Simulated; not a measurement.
# Al2O (singlet): one geometry, many settings

What do other methods and options give for Al2O (singlet) at this geometry, and how long do they take?

Computed with an electronic-structure code, Gaussian basis. Level: the settings change from run to run.

40 further runs of the same task are left out: 12 for a known fault of the program, 14 that didn't finish, 14 set aside as unsound or not needed.

## 1. What is computed

The geometry is a PBE0/def2-TZVP stationary point (not a proven minimum) of the parent state, kept for this charge and spin.

3 atoms, charge 0, spin multiplicity 1.

Atoms are counted from 1 here; the program's logs count them from 0.

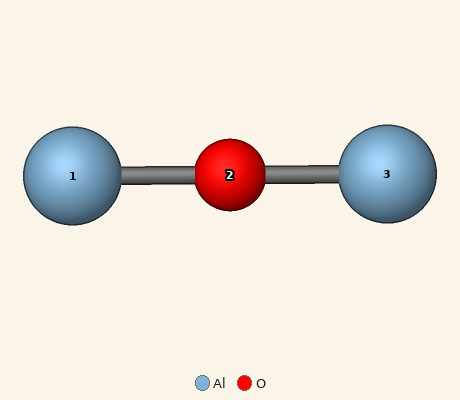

The structure; aluminium light blue, oxygen red; atoms are numbered from 1 in the order of the file.

## 2. BCCD(T) on RHF/cc-pVDZ

in.yaml reads:

```yaml
crystal:
  periodic: [false, false, false]
  atoms:
    - {symbol: Al, position_ang: [0.000000, 0.000000, 1.699100]}
    - {symbol: O, position_ang: [0.000000, 0.000000, 0.000000]}
    - {symbol: Al, position_ang: [0.000000, 0.000000, -1.699100]}
basis:
  gaussian: {orbitals: cc-pVDZ}
magnetization: {spin_polarized: false}
correlation: {method: bccd_t, electrons: outside_noble_gas}
scf: {lower_state_search: off}
```

On the command line:

```
> dft run in.yaml --threads 1 --pin off --events-out ev --progress --plain --max-ram 2393MiB
```

What it wrote (excerpt; [...] marks lines left out):

```text
Functional definition: HF
  name "HF"
  cite "Fock, Z. Phys. 61, 126 (1930) doi:10.1007/BF01340294"
  parent pbe
[...]
491 factors; integrals over basis functions are off by at most 5.1e-4 eV
[...]
mean field -15205.68299431 eV, -558.7985432586 hartree, gradient 6.6e-6 eV, S^2 0.000000; 0 other end points of the search recorded, 0 dependent functions left out
11 core orbitals not correlated: weight in the atoms' cores, before any rotation towards them, 1.000 or more for the frozen orbitals, at most 0.000 for the correlated occupied ones
reference -15205.68299431 eV, -558.7985432586 hartree; 6, 6 occupied and 33, 33 virtual orbitals, 491 factors
second order -7.43009044 eV of doubles, -0.00000000 eV of singles
cycle   1  -7.57669371 eV  change   -1.5e-1 eV  update   1.2e-1
[...]
cycle  10  -8.02443894 eV  change    2.6e-6 eV  update   6.5e-6
perturbative correction -0.27005361 eV, -0.0099242872 hartree
Total energy: -15213.97748686 eV, -559.1033602377 hartree
Checks for a lower state left out: stability, starts, cluster_reference, orbital_swaps, neighbouring_geometries, increment
```

Wall time 0.67 s (1 thread of Arm Neoverse V1, shared host).

From the report: correlation -8.2945 eV; largest double amplitude 0.07.

## 3. CCSD on RHF/6-31++G**

Changes to in.yaml since step 2:

```diff
@@ -7,5 +7,6 @@
 basis:
-  gaussian: {orbitals: cc-pVDZ}
+  gaussian: {orbitals: "6-31++G**"}
 magnetization: {spin_polarized: false}
-correlation: {method: bccd_t, electrons: outside_noble_gas}
-scf: {lower_state_search: off}
+correlation: {method: ccsd, electrons: valence}
+scf: {lower_state_search: light}
+output: {forces: true}
```

Launched as before.

What it wrote (excerpt; [...] marks lines left out):

```text
Functional definition: HF
  name "HF"
  cite "Fock, Z. Phys. 61, 126 (1930) doi:10.1007/BF01340294"
  parent pbe
[...]
527 factors; integrals over basis functions are off by at most 6.7e-4 eV
[...]
mean field -15205.07364472 eV, -558.7761500744 hartree, gradient 8.7e-6 eV, S^2 0.000000; 0 other end points of the search recorded, 0 dependent functions left out
11 core orbitals not correlated: weight in the atoms' cores, before any rotation towards them, 1.000 or more for the frozen orbitals, at most 0.000 for the correlated occupied ones
reference -15205.07364472 eV, -558.7761500744 hartree; 6, 6 occupied and 48, 48 virtual orbitals, 527 factors
second order -7.51559978 eV of doubles, -0.00000000 eV of singles
cycle   1  -7.63981515 eV  change   -1.2e-1 eV  update   1.1e-1
[...]
cycle  10  -8.10566837 eV  change   -2.9e-6 eV  update   6.5e-6
[...]
Total energy: -15213.17931309 eV, -559.0740278927 hartree
Atom 0 at     0.000000     0.000000     1.699100 Å, force     0.000000     0.000000     0.966671 eV/Å
Atom 1 at     0.000000     0.000000     0.000000 Å, force    -0.000000    -0.000000    -0.000000 eV/Å
Atom 2 at     0.000000     0.000000    -1.699100 Å, force     0.000000    -0.000000    -0.966671 eV/Å
Dipole moment:    -0.000000    -0.000000     0.000000 e Å
```

Run time: 2.4 s. Hardware: 1 thread of Arm Neoverse V1, shared host.

From the report: correlation -8.1057 eV; T1 0.020; largest double amplitude 0.05.

## 4. BCCD(T) on UHF/cc-pVDZ

in.yaml reads:

```yaml
crystal:
  periodic: [false, false, false]
  atoms:
    - {symbol: Al, position_ang: [0.000000, 0.000000, 1.699100]}
    - {symbol: O, position_ang: [0.000000, 0.000000, 0.000000]}
    - {symbol: Al, position_ang: [0.000000, 0.000000, -1.699100]}
basis:
  gaussian: {orbitals: cc-pVDZ}
magnetization: {spin_polarized: true, initial_magnetization: 0}
correlation: {method: bccd_t, electrons: valence}
accuracy: high
```

The command is unchanged.

What it wrote (excerpt; [...] marks lines left out):

```text
Functional definition: HF
  name "HF"
  cite "Fock, Z. Phys. 61, 126 (1930) doi:10.1007/BF01340294"
  parent pbe
[...]
989 factors; integrals over basis functions are off by at most 3.4e-9 eV
[...]
mean field -15205.68318232 eV, -558.7985501680 hartree, gradient 1.2e-8 eV, S^2 0.000000; 4 other end points of the search recorded, 0 dependent functions left out
11 core orbitals not correlated: weight in the atoms' cores, before any rotation towards them, 1.000 or more for the frozen orbitals, at most 0.000 for the correlated occupied ones
reference -15205.68318232 eV, -558.7985501680 hartree; 6, 6 occupied and 33, 33 virtual orbitals, 989 factors
second order -7.43013161 eV of doubles, -0.00000000 eV of singles
cycle   1  -7.57671953 eV  change   -1.5e-1 eV  update   1.2e-1
[...]
cycle  21  -8.02446467 eV  change   9.6e-10 eV  update   1.2e-9
perturbative correction -0.27005188 eV, -0.0099242235 hartree
Total energy: -15213.97769886 eV, -559.1033680287 hartree
```

It took 4.7 s on 1 thread of Arm Neoverse V1, shared host.

From the report: ⟨S²⟩ of the determinant 0.000 (pure singlet: 0.00); correlation -8.2945 eV; largest double amplitude 0.07.

## 5. CCSD(T) on RHF/def2-SVPD

in.yaml reads:

```yaml
crystal:
  periodic: [false, false, false]
  atoms:
    - {symbol: Al, position_ang: [0.000000, 0.000000, 1.699100]}
    - {symbol: O, position_ang: [0.000000, 0.000000, 0.000000]}
    - {symbol: Al, position_ang: [0.000000, 0.000000, -1.699100]}
basis:
  gaussian: {orbitals: def2-SVPD, point_charges: [{charge: -0.50, position_ang: [3.801, -0.263, 0.946]}]}
magnetization: {spin_polarized: false}
correlation: {method: ccsd_t, electrons: outside_noble_gas}
```

Launched as before.

What it wrote (excerpt; [...] marks lines left out):

```text
Functional definition: HF
  name "HF"
  cite "Fock, Z. Phys. 61, 126 (1930) doi:10.1007/BF01340294"
  parent pbe
[...]
645 factors; integrals over basis functions are off by at most 6.4e-4 eV
[...]
mean field -15200.07561156 eV, -558.5924757434 hartree, gradient 6.5e-6 eV, S^2 0.000000; 2 other end points of the search recorded, 0 dependent functions left out
11 core orbitals not correlated: weight in the atoms' cores, before any rotation towards them, 1.000 or more for the frozen orbitals, at most 0.000 for the correlated occupied ones
reference -15200.07561156 eV, -558.5924757434 hartree; 6, 6 occupied and 54, 54 virtual orbitals, 645 factors
second order -7.78789603 eV of doubles, -0.00000000 eV of singles
cycle   1  -7.89832084 eV  change   -1.1e-1 eV  update   1.2e-1
[...]
cycle  10  -8.36598230 eV  change   -4.3e-6 eV  update   7.9e-6
perturbative correction -0.27851879 eV, -0.0102353768 hartree
Total energy: -15208.72011265 eV, -558.9101552991 hartree
```

It took 1.9 s on 1 thread of Arm Neoverse V1, shared host.

From the report: correlation -8.6445 eV; T1 0.021; largest double amplitude 0.07.

## 6. CCSD/def2-mTZVP

in.yaml reads:

```yaml
crystal:
  periodic: [false, false, false]
  atoms:
    - {symbol: Al, position_ang: [0.000000, 0.000000, 1.699100]}
    - {symbol: O, position_ang: [0.000000, 0.000000, 0.000000]}
    - {symbol: Al, position_ang: [0.000000, 0.000000, -1.699100]}
basis:
  gaussian: {orbitals: def2-mTZVP}
magnetization: {spin_polarized: false}
hamiltonian: {xc: {name: r2SCAN}}
correlation: {method: ccsd, electrons: outside_noble_gas}
```

Launched as before.

What it wrote (excerpt; [...] marks lines left out):

```text
Functional definition: r2SCAN
  name "r2SCAN"
  cite "Furness, Kaplan, Ning, Perdew & Sun, J. Phys. Chem. Lett. 11, 8208 (2020) doi:10.1021/acs.jpclett.0c02405"
  cite "Furness, Kaplan, Ning, Perdew & Sun, J. Phys. Chem. Lett. 11, 9248 (2020) doi:10.1021/acs.jpclett.0c03077"
  parent r2scan
[...]
594 factors; integrals over basis functions are off by at most 6.4e-4 eV
[...]
mean field -15241.30723690 eV, -560.1077100270 hartree, gradient 2.7e-7 eV, S^2 0.000000; 0 other end points of the search recorded, 0 dependent functions left out
11 core orbitals not correlated: weight in the atoms' cores, before any rotation towards them, 1.000 or more for the frozen orbitals, at most 0.000 for the correlated occupied ones
reference -15206.25229787 eV, -558.8194647787 hartree; 6, 6 occupied and 51, 51 virtual orbitals, 594 factors
second order -8.39765229 eV of doubles, -0.26615346 eV of singles
cycle   1  -8.18695686 eV  change    4.7e-1 eV  update   1.3e-1
[...]
cycle   9  -8.73389092 eV  change   -1.3e-5 eV  update   1.2e-5
Total energy: -15214.98618879 eV, -559.1404293500 hartree
```

Run time: 4.4 s. Hardware: 1 thread of Arm Neoverse V1, shared host.

From the report: correlation -8.7339 eV; T1 0.013; largest double amplitude 0.07. The orbitals are Kohn-Sham ones, so correlation energy and T1 don't compare with those on Hartree-Fock orbitals.

## 7. CISD/cc-pVTZ

in.yaml reads:

```yaml
crystal:
  periodic: [false, false, false]
  atoms:
    - {symbol: Al, position_ang: [0.000000, 0.000000, 1.699100]}
    - {symbol: O, position_ang: [0.000000, 0.000000, 0.000000]}
    - {symbol: Al, position_ang: [0.000000, 0.000000, -1.699100]}
basis:
  gaussian: {orbitals: cc-pVTZ}
correlation: {active_space: {ras: {orbitals: [6, 0, 81], electrons: 12, max_holes: 2, max_particles: 2}, fixed_orbitals: true}}
accuracy: high
scf: {lower_state_search: light}
```

Launched as before.

What it wrote:

```text
Functional definition: HF
  name "HF"
  cite "Fock, Z. Phys. 61, 126 (1930) doi:10.1007/BF01340294"
  parent pbe
  exchange = exact_x
  correlation = 0
1456 factors; integrals over basis functions are off by at most 3.4e-9 eV
mean field evaluation 1: about -15201.8047 eV, gradient 5.1e1 eV
mean field evaluation 2: about -15201.8836 eV, gradient 5.1e1 eV
mean field evaluation 4: about -15206.9493 eV, gradient 2.6e0 eV
mean field evaluation 8: about -15207.0010 eV, gradient 8.8e-2 eV
mean field evaluation 16: about -15207.0011 eV, gradient 1.3e-8 eV
mean field -15207.00106433 eV, -558.8469814385 hartree, gradient 1.3e-8 eV, S^2 0.000000; 0 other end points of the search recorded, 0 dependent functions left out
reference -15207.00106433 eV, -558.8469814385 hartree; 17, 17 occupied and 81, 81 virtual orbitals, 1456 factors
state -15215.79035540 eV, -559.1699819278 hartree
Total energy: -15215.79035540 eV, -559.1699819278 hartree
```

Run time: 11 s. Hardware: 1 thread of Arm Neoverse V1, shared host; peak memory 0.35 GiB.

From the report: 44,633 determinants.

## 8. All runs side by side

Where basis and cores are those of an earlier RCCSDT(Q)/cc-pVDZ run (-15214.0151 eV), and the state is the same kind, the miss against it is given.

| level | correlated | functions | energy (eV) | from RCCSDT(Q) (meV) | time |
| --- | --- | --- | --- | --- | --- |
| BCCD(T) on RHF/cc-pVDZ | outside noble gas | 50 | -15213.9775 | 37.6 | 0.67 s |
| CCSD on RHF/6-31++G** | valence | 65 | -15213.1793 |  | 2.4 s |
| BCCD(T) on UHF/cc-pVDZ | valence | 50 | -15213.9777 | 37.4 | 4.7 s |
| CCSD(T) on RHF/def2-SVPD (beside a point charge) | outside noble gas | 71 | -15208.7201 |  | 1.9 s |
| CCSD/def2-mTZVP (on r2SCAN orbitals) | outside noble gas | 68 | -15214.9862 |  | 4.4 s |
| CISD/cc-pVTZ | outside noble gas | 98 | -15215.7904 |  | 11 s |

## 9. Summary of results

| quantity | value |
| --- | --- |
| runs | 6 |
| quickest | BCCD(T) on RHF/cc-pVDZ, 0.67 s |
| slowest | CISD/cc-pVTZ, 11 s |

**Reading.** Total energies in different bases, with other cores or another treatment of relativity can't be set against each other. CISD/cc-pVTZ took 16 times as long as BCCD(T) on RHF/cc-pVDZ; the jobs differ in more than the method. Among the correlated runs with a miss given, it spans +37 to +38 meV.
